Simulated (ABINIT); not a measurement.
# HfS2: electron–phonon self-energy of the band edges in ABINIT

Aim: the zero-point and thermal shift of the gap of HfS2 in non-adiabatic Allen–Heine–Cardona theory.

Calculated with ABINIT 10.8.3; DFT PBE, scalar-relativistic, plane waves, PseudoDojo norm-conserving pseudopotentials.

### Step 1. The starting structure

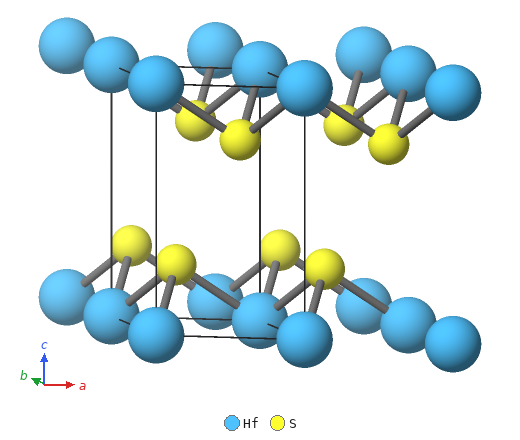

The starting structure, seen slightly off an axis (hafnium blue, sulfur yellow). 2×2×1 cells are drawn. Bonds to atoms that aren't drawn are left out. Some periodic images of atoms are drawn too.

As a file:

```cif
data_structure
_symmetry_space_group_name_H-M 'P-3m1'
_symmetry_Int_Tables_number 164
_cell_length_a 3.6397
_cell_length_b 3.6397
_cell_length_c 6.0556
_cell_angle_alpha 90.000
_cell_angle_beta 90.000
_cell_angle_gamma 120.000
_cell_volume 69.47
loop_
_atom_site_label
_atom_site_type_symbol
_atom_site_symmetry_multiplicity
_atom_site_Wyckoff_symbol
_atom_site_fract_x
_atom_site_fract_y
_atom_site_fract_z
_atom_site_occupancy
Hf1 Hf 1 a 0.00000 0.00000 0.00000 1
S1 S 2 d 0.66667 0.33333 0.76395 1
```

### Step 2. Ground state

The ground state, with its potential written out for the Sternheimer part of the self-energy.

Input file gs.abi:

```
# ground state
tolvrs 1.0d-16
prtden 1
prtwf 1

# basis, mesh and filling
ecut 29.0
ngkpt 8 8 4
nshiftk 1
shiftk 0.0 0.0 0.0
istwfk *1
occopt 1
nband 12
nstep 100
diemac 9.0
prtebands 0
prtgsr 0

# cell and atoms
acell 6.877968486 6.877968484 11.4433546
rprim 
    1.0 0.0 0.0
    -0.5000000001 0.8660254037 0.0
    0.0 0.0 1.0
ntypat 2
znucl 72 16
natom 3
typat 1 2 2
xred 
    0.0 0.0 0.0
    0.66666667 0.33333333 0.76395205
    0.33333333 0.66666667 0.23604795
pp_dirpath "./pseudo"
pseudos "Hf.upf, S.upf"

prtpot 1
```

On the command line:

```console
$ OMP_NUM_THREADS=1 mpirun -n 8 abinit gs.abi > gs.log
```

Numbers of over 12 decimals in the logs are rounded to 6 here.

Output:

```text
- input  file    -> gs.abi
- output file    -> gs.abo
- root for input  files -> gsi
- root for output files -> gso

 Symmetries : space group P-3 m 1 (#164); Bravais hP (primitive hexag.)
================================================================================
 Values of the parameters that define the memory need of the present run
     intxc =       0    ionmov =       0      iscf =       7    lmnmax =       8
     lnmax =       8     mgfft =      60  mpssoang =       4    mqgrid =    3001
[...]
0.02344    0.04688    0.04688    0.02344    0.02344
           xangst      0.0000000000E+00  0.0000000000E+00  0.0000000000E+00
[...]
xcart      0.0000000000E+00  0.0000000000E+00  0.0000000000E+00
[...]
xred      0.0000000000E+00  0.0000000000E+00  0.0000000000E+00
                       6.6666666667E-01  3.3333333333E-01  7.6395205000E-01
                       3.3333333333E-01  6.6666666667E-01  2.3604795000E-01
            znucl       72.00000   16.00000

================================================================================
[key lines of the parts left out:]
pressure_GPa:   1.7279E+00
```

The job ended after 17 s (8 MPI ranks of Arm Neoverse V1, shared host; peak memory 0.09 GiB; 2.3 min of CPU time).

Numbers from this step:

```yaml
free_energy: -2140.4538 eV
volume_per_atom: 23.16 Å³
pressure: 1.728 GPa
```

The largest force, 0.20 eV/Å, shows that the atoms would still move at this level, mesh and basis. At 1.7 GPa the cell is away from the equilibrium volume of this level: left free, it would expand.

### Step 3. Linear response on the coarse mesh

Phonons and first-order potentials on the 4×4×2 mesh, with the field response for the long-range dipole terms.

Input file dfpt.abi:

```
ndtset 9

# common to the responses
getwfk_filepath "gso_WFK"
nqpt 1
kptopt 3
rfphon 1
rfatpol 1 3
rfdir 1 1 1
tolvrs 1.0d-08
prtpot 1
prtwf 0
prepgkk 0

# d/dk
qpt1 0.0 0.0 0.0
kptopt1 2
rfphon1 0
rfelfd1 2
iscf1 -3
tolvrs1 0.0
tolwfr1 1.0d-18
prtwf1 1
prtpot1 0

# zone centre: displacements and field
qpt2 0.0 0.0 0.0
kptopt2 2
rfelfd2 3
getddk2 1

# the other wavevectors
qpt3 0.25 0.0 0.0
qpt4 0.5 0.0 0.0
qpt5 0.25 0.25 0.0
qpt6 0.0 0.0 0.5
qpt7 0.25 0.0 0.5
qpt8 0.5 0.0 0.5
qpt9 0.25 0.25 0.5
getwfq_filepath3 "gso_WFK"
getwfq_filepath4 "gso_WFK"
getwfq_filepath5 "gso_WFK"
getwfq_filepath6 "gso_WFK"
getwfq_filepath7 "gso_WFK"
getwfq_filepath8 "gso_WFK"
getwfq_filepath9 "gso_WFK"

# basis, mesh and filling
ecut 29.0
ngkpt 8 8 4
nshiftk 1
shiftk 0.0 0.0 0.0
istwfk *1
occopt 1
nband 12
nstep 100
diemac 9.0
prtebands 0
prtgsr 0

# cell and atoms
acell 6.877968486 6.877968484 11.4433546
rprim 
    1.0 0.0 0.0
    -0.5000000001 0.8660254037 0.0
    0.0 0.0 1.0
ntypat 2
znucl 72 16
natom 3
typat 1 2 2
xred 
    0.0 0.0 0.0
    0.66666667 0.33333333 0.76395205
    0.33333333 0.66666667 0.23604795
pp_dirpath "./pseudo"
pseudos "Hf.upf, S.upf"
```

On the command line:

```console
$ OMP_NUM_THREADS=1 mpirun -n 8 abinit dfpt.abi > dfpt.log
```

Output:

```text
- input  file    -> dfpt.abi
- output file    -> dfpt.abo
- root for input  files -> dfpti
- root for output files -> dfpto

 DATASET    1 : space group P-3 m 1 (#164); Bravais hP (primitive hexag.)
================================================================================
 Values of the parameters that define the memory need for DATASET  1 (RF).
     intxc =       0      iscf =      -3    lmnmax =       8     lnmax =       8
     mgfft =      60  mpssoang =       4    mqgrid =    3001     natom =       3
[...]
[...]
                       outvars : Printing only first  50 k-points.
           xangst      0.0000000000E+00  0.0000000000E+00  0.0000000000E+00
[...]
xcart      0.0000000000E+00  0.0000000000E+00  0.0000000000E+00
[...]
xred      0.0000000000E+00  0.0000000000E+00  0.0000000000E+00
                       6.6666666667E-01  3.3333333333E-01  7.6395205000E-01
                       3.3333333333E-01  6.6666666667E-01  2.3604795000E-01
            znucl       72.00000   16.00000

================================================================================
```

Elapsed: 42 min, on 8 MPI ranks; peak memory 0.18 GiB.

ε∞:

```
10.11  0.00  0.00
 0.00 10.11  0.00
 0.00  0.00  4.54
```

The principal values of the ε∞ are 4.54, 10.11 and 10.11.

### Step 4. Bands for the sum, k-mesh 4×4×2

The sum over wavevectors needs wavefunctions at k + q, with a few empty bands.

Input file nscf4_22.abi:

```
# bands on the mesh of the sum
iscf -2
getden_filepath "gso_DEN"
tolwfr 1.0d-16
nbdbuf 4
prtwf 1

# basis, mesh and filling
ecut 29.0
ngkpt 4 4 2
nshiftk 1
shiftk 0.0 0.0 0.0
istwfk *1
occopt 1
nband 26
nstep 100
diemac 9.0
prtebands 0
prtgsr 0

# cell and atoms
acell 6.877968486 6.877968484 11.4433546
rprim 
    1.0 0.0 0.0
    -0.5000000001 0.8660254037 0.0
    0.0 0.0 1.0
ntypat 2
znucl 72 16
natom 3
typat 1 2 2
xred 
    0.0 0.0 0.0
    0.66666667 0.33333333 0.76395205
    0.33333333 0.66666667 0.23604795
pp_dirpath "./pseudo"
pseudos "Hf.upf, S.upf"
```

On the command line:

```console
$ OMP_NUM_THREADS=1 mpirun -n 8 abinit nscf4_22.abi > nscf4_22.log
```

Output:

```text
- input  file    -> nscf4_22.abi
- output file    -> nscf4_22.abo
- root for input  files -> nscf4_22i
- root for output files -> nscf4_22o

 Symmetries : space group P-3 m 1 (#164); Bravais hP (primitive hexag.)
================================================================================
 Values of the parameters that define the memory need of the present run
     intxc =       0    ionmov =       0      iscf =      -2    lmnmax =       8
     lnmax =       8     mgfft =      60  mpssoang =       4    mqgrid =    3001
[...]
wtk        0.03125    0.18750    0.09375    0.18750    0.03125    0.18750
                         0.09375    0.18750
           xangst      0.0000000000E+00  0.0000000000E+00  0.0000000000E+00
[...]
xcart      0.0000000000E+00  0.0000000000E+00  0.0000000000E+00
[...]
xred      0.0000000000E+00  0.0000000000E+00  0.0000000000E+00
                       6.6666666667E-01  3.3333333333E-01  7.6395205000E-01
                       3.3333333333E-01  6.6666666667E-01  2.3604795000E-01
            znucl       72.00000   16.00000

================================================================================
```

Run time: 5.9 s. Hardware: 8 MPI ranks; peak memory 0.07 GiB; 47 s of CPU time.

Numbers from this step:

```yaml
gap_on_the_mesh_of_this_run: 1.244 eV
```

### Step 5. Self-energy, k-mesh 4×4×2, fine mesh 4×4×2

The Fan–Migdal and Debye–Waller terms at the band edges. High empty bands enter by the Sternheimer equation, and the divergence of polar coupling at the zone centre is integrated analytically.

Input file eph_q4.abi:

```
# electron-phonon self-energy
optdriver 7
eph_task 4
getddb_filepath "merged_DDB"
getdvdb_filepath "merged_DVDB"
getwfk_filepath "nscf4_22o_WFK"
getpot_filepath "gso_POT"
ddb_ngqpt 4 4 2
eph_ngqpt_fine 4 4 2
eph_stern 1
eph_intmeth 1
zcut 0.01 eV
tmesh 0.0 100.0 9
gw_qprange 0
symsigma 1
eph_frohl_ntheta 12
nfreqsp 241
freqspmax 2.4 eV
prtphdos 0
mixprec 1
boxcutmin 1.1
tolwfr 1.0d-14

# basis, mesh and filling
ecut 29.0
ngkpt 4 4 2
nshiftk 1
shiftk 0.0 0.0 0.0
istwfk *1
occopt 1
nband 22
nstep 100
diemac 9.0
prtebands 0
prtgsr 0

# cell and atoms
acell 6.877968486 6.877968484 11.4433546
rprim 
    1.0 0.0 0.0
    -0.5000000001 0.8660254037 0.0
    0.0 0.0 1.0
ntypat 2
znucl 72 16
natom 3
typat 1 2 2
xred 
    0.0 0.0 0.0
    0.66666667 0.33333333 0.76395205
    0.33333333 0.66666667 0.23604795
pp_dirpath "./pseudo"
pseudos "Hf.upf, S.upf"
```

Input file mrgddb.in:

```
merged_DDB
merged
8
dfpto_DS2_DDB
dfpto_DS3_DDB
dfpto_DS4_DDB
dfpto_DS5_DDB
dfpto_DS6_DDB
dfpto_DS7_DDB
dfpto_DS8_DDB
dfpto_DS9_DDB
```

Input file mrgdv.in:

```
merged_DVDB
merged
40
dfpto_DS2_POT1
dfpto_DS2_POT3
dfpto_DS2_POT4
dfpto_DS2_POT6
dfpto_DS3_POT1
dfpto_DS3_POT2
dfpto_DS3_POT3
dfpto_DS3_POT4
dfpto_DS3_POT5
dfpto_DS3_POT6
dfpto_DS4_POT1
dfpto_DS4_POT2
dfpto_DS4_POT3
dfpto_DS4_POT4
dfpto_DS4_POT5
dfpto_DS4_POT6
dfpto_DS5_POT1
dfpto_DS5_POT3
dfpto_DS5_POT4
dfpto_DS5_POT6
dfpto_DS6_POT1
dfpto_DS6_POT3
dfpto_DS6_POT4
dfpto_DS6_POT6
dfpto_DS7_POT1
dfpto_DS7_POT2
dfpto_DS7_POT3
dfpto_DS7_POT4
dfpto_DS7_POT5
dfpto_DS7_POT6
dfpto_DS8_POT1
dfpto_DS8_POT2
dfpto_DS8_POT3
dfpto_DS8_POT4
dfpto_DS8_POT5
dfpto_DS8_POT6
dfpto_DS9_POT1
dfpto_DS9_POT3
dfpto_DS9_POT4
dfpto_DS9_POT6
```

On the command line:

```console
$ OMP_NUM_THREADS=1 mpirun -n 8 abinit eph_q4.abi > eph_q4.log
```

Output:

```text
- input  file    -> eph_q4.abi
- output file    -> eph_q4.abo
- root for input  files -> eph_q4i
- root for output files -> eph_q4o

 Symmetries : space group P-3 m 1 (#164); Bravais hP (primitive hexag.)
================================================================================
 Values of the parameters that define the memory need of the present run
     intxc =       0    ionmov =       0      iscf =       7    lmnmax =       8
     lnmax =       8     mgfft =      32  mpssoang =       4    mqgrid =    3001
[...]
tmesh      0.00000000E+00  1.00000000E+02  9.00000000E+00
            typat      1  2  2
           xangst      0.0000000000E+00  0.0000000000E+00  0.0000000000E+00
[...]
xcart      0.0000000000E+00  0.0000000000E+00  0.0000000000E+00
[...]
xred      0.0000000000E+00  0.0000000000E+00  0.0000000000E+00
                       6.6666666667E-01  3.3333333333E-01  7.6395205000E-01
                       3.3333333333E-01  6.6666666667E-01  2.3604795000E-01
             zcut      3.67493222E-04 Hartree
            znucl       72.00000   16.00000

================================================================================
```

Run time: 7.2 s. Hardware: 8 MPI ranks; peak memory 0.09 GiB; 57 s of CPU time.

Bands 1 to 12 are filled; E_QP and Z are left blank where the level sits near a pole and the linearised equation fails. Self energy, by row:

```csv
T (K),k1,k2,k3,band,E_KS (eV),E_QP (eV),E_QP - E_KS (eV),Re Sigma(E_KS) (eV),Im Sigma(E_KS) (eV),Z,Fan-Migdal (eV),Debye-Waller (eV)
0,0,0,0,11,4.357,4.471,0.114,0.124,0,0.918,-0.224,0.347
0,0,0,0,12,4.357,4.471,0.114,0.124,0,0.918,-0.224,0.347
0,0,0,0,13,6.444,-,-,-0.112,-0.01,-,-0.229,0.117
0,0,0,0,14,6.444,-,-,-0.112,-0.01,-,-0.229,0.117
300,0,0,0,11,4.357,4.466,0.109,0.131,-0.002,0.834,-1.322,1.453
300,0,0,0,12,4.357,4.466,0.109,0.131,-0.002,0.834,-1.322,1.453
300,0,0,0,13,6.444,-,-,-0.092,-0.015,-,-1.008,0.916
300,0,0,0,14,6.444,-,-,-0.092,-0.015,-,-1.008,0.916
600,0,0,0,11,4.357,4.463,0.105,0.144,-0.004,0.731,-2.677,2.821
600,0,0,0,12,4.357,4.463,0.105,0.144,-0.004,0.731,-2.677,2.821
600,0,0,0,13,6.444,-,-,-0.07,-0.024,-,-1.89,1.819
600,0,0,0,14,6.444,-,-,-0.07,-0.024,-,-1.89,1.819
0,0.5,0,0.5,12,3.495,3.594,0.099,0.134,-0.003,0.737,-0.171,0.306
0,0.5,0,0.5,13,5.602,5.507,-0.095,-0.12,-0.002,0.79,-0.239,0.118
300,0.5,0,0.5,12,3.495,-,-,0.187,-0.012,-,-1.117,1.304
300,0.5,0,0.5,13,5.602,5.537,-0.064,-0.097,-0.004,0.66,-0.788,0.69
600,0.5,0,0.5,12,3.495,-,-,0.257,-0.025,-,-2.277,2.534
600,0.5,0,0.5,13,5.602,5.563,-0.039,-0.075,-0.008,0.512,-1.434,1.359
```

Non-adiabatic Allen-Heine-Cardona theory, fixed cell. The shift of the fundamental gap, on the mass shell by temperature:

| temperature (K) | shift of the fundamental gap, on the mass shell (meV) |
| --- | --- |
| 0 | -244 |
| 100 | -239 |
| 200 | -232 |
| 300 | -228 |
| 400 | -225 |
| 500 | -222 |
| 600 | -219 |
| 700 | -217 |
| 800 | -214 |

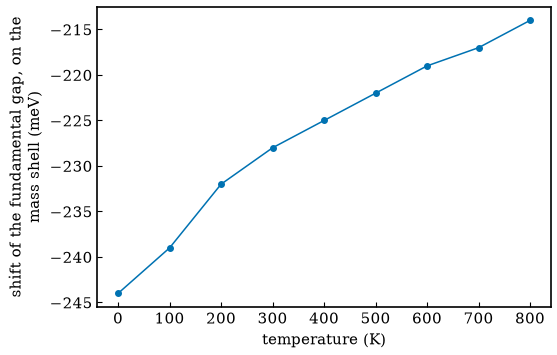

Shift of the fundamental gap, on the mass shell, plotted against temperature.

### Step 6. Self-energy, k-mesh 8×8×4, fine mesh 8×8×4

A denser mesh for the sum, with the potentials interpolated from the coarse one.

eph_q8.abi, as its differences from eph_q4.abi of step 5:

```diff
@@ -5,6 +5,6 @@
 getdvdb_filepath "merged_DVDB"
-getwfk_filepath "nscf4_22o_WFK"
+getwfk_filepath "nscf8_22o_WFK"
 getpot_filepath "gso_POT"
 ddb_ngqpt 4 4 2
-eph_ngqpt_fine 4 4 2
+eph_ngqpt_fine 8 8 4
 eph_stern 1
@@ -25,3 +25,3 @@
 ecut 29.0
-ngkpt 4 4 2
+ngkpt 8 8 4
 nshiftk 1
```

On the command line:

```console
$ OMP_NUM_THREADS=1 mpirun -n 8 abinit eph_q8.abi > eph_q8.log
```

Output:

```text
- input  file    -> eph_q8.abi
- output file    -> eph_q8.abo
- root for input  files -> eph_q8i
- root for output files -> eph_q8o

 Symmetries : space group P-3 m 1 (#164); Bravais hP (primitive hexag.)
================================================================================
 Values of the parameters that define the memory need of the present run
     intxc =       0    ionmov =       0      iscf =       7    lmnmax =       8
     lnmax =       8     mgfft =      32  mpssoang =       4    mqgrid =    3001
[...]
tmesh      0.00000000E+00  1.00000000E+02  9.00000000E+00
            typat      1  2  2
           xangst      0.0000000000E+00  0.0000000000E+00  0.0000000000E+00
[...]
xcart      0.0000000000E+00  0.0000000000E+00  0.0000000000E+00
[...]
xred      0.0000000000E+00  0.0000000000E+00  0.0000000000E+00
                       6.6666666667E-01  3.3333333333E-01  7.6395205000E-01
                       3.3333333333E-01  6.6666666667E-01  2.3604795000E-01
             zcut      3.67493222E-04 Hartree
            znucl       72.00000   16.00000

================================================================================
```

Wall time 37 s (8 MPI ranks); peak memory 0.12 GiB.

Bands 1 to 12 are filled; E_QP and Z are left blank where the level sits near a pole and the linearised equation fails. Self energy, by row:

```
T (K)     k1  k2    k3  band  E_KS (eV)  E_QP (eV)  E_QP - E_KS (eV)  Re Sigma(E_KS) (eV)  Im Sigma(E_KS) (eV)      Z  Fan-Migdal (eV)  Debye-Waller (eV)
    0  0.125   0     0    12      4.394      4.458             0.064                0.091               -0.007  0.701           -0.254              0.345
    0  0.125   0     0    13      6.442          -                 -               -0.085               -0.097      -           -0.218              0.133
  300  0.125   0     0    12      4.394      4.454             0.059                0.106                -0.02  0.559            -1.46              1.566
  300  0.125   0     0    13      6.442          -                 -               -0.052               -0.191      -            -0.95              0.898
  600  0.125   0     0    12      4.394          -                 -                0.136                -0.04      -           -2.913              3.049
  600  0.125   0     0    13      6.442          -                 -               -0.014               -0.334      -            -1.79              1.775
    0    0.5   0   0.5    12      3.495      3.549             0.054                0.081               -0.006  0.671           -0.234              0.315
    0    0.5   0   0.5    13      5.602      5.539            -0.063                -0.07               -0.001  0.892           -0.191              0.121
  300    0.5   0   0.5    12      3.495          -                 -                0.122               -0.047      -           -1.351              1.474
  300    0.5   0   0.5    13      5.602      5.551            -0.051               -0.068               -0.003  0.745           -0.781              0.713
  600    0.5   0   0.5    12      3.495          -                 -                0.176               -0.108      -           -2.698              2.874
  600    0.5   0   0.5    13      5.602      5.557            -0.045               -0.076               -0.007   0.59            -1.48              1.403
    0  -0.25   0  0.25    12      4.072      4.139             0.067                0.087               -0.004   0.77           -0.248              0.335
    0  -0.25   0  0.25    13      6.043      5.979            -0.064               -0.086               -0.006  0.743           -0.201              0.115
  300  -0.25   0  0.25    12      4.072          -                 -                0.131               -0.017      -           -1.411              1.542
  300  -0.25   0  0.25    13      6.043      5.983            -0.061                -0.11               -0.017  0.551           -0.836              0.726
  600  -0.25   0  0.25    12      4.072          -                 -                0.199               -0.036      -           -2.805              3.004
  600  -0.25   0  0.25    13      6.043          -                 -               -0.153               -0.034      -           -1.586              1.433
```

Non-adiabatic Allen-Heine-Cardona theory, fixed cell. Table of shift of the fundamental gap, on the mass shell by temperature:

```csv
temperature (K),"shift of the fundamental gap, on the mass shell (meV)"
0,-161
100,-159
200,-164
300,-174
400,-186
500,-199
600,-212
700,-226
800,-240
```

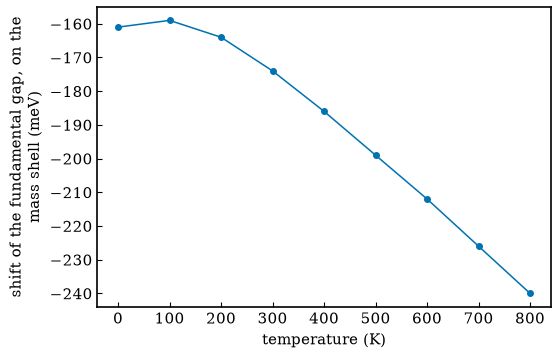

Shift of the fundamental gap, on the mass shell against temperature.

On the mass shell the zero-point shift moves by +83 meV from the mesh before. The band edge has moved to another point of the mesh, so part of the change comes from another state.

(Continued in part 2 of 3.)

[Launcher and loader lines and one remark on files are left out of these logs.]

[Logs are printed without paths, hosts, clocks, repeated set-up lines and the standing remarks that a program may print on its own settings, such as how far it seeks lower states.]

[Hosts, paths, dates, database ids (printed as entryN), source tags and the programs' standing remarks are cut or masked in the printed files.]
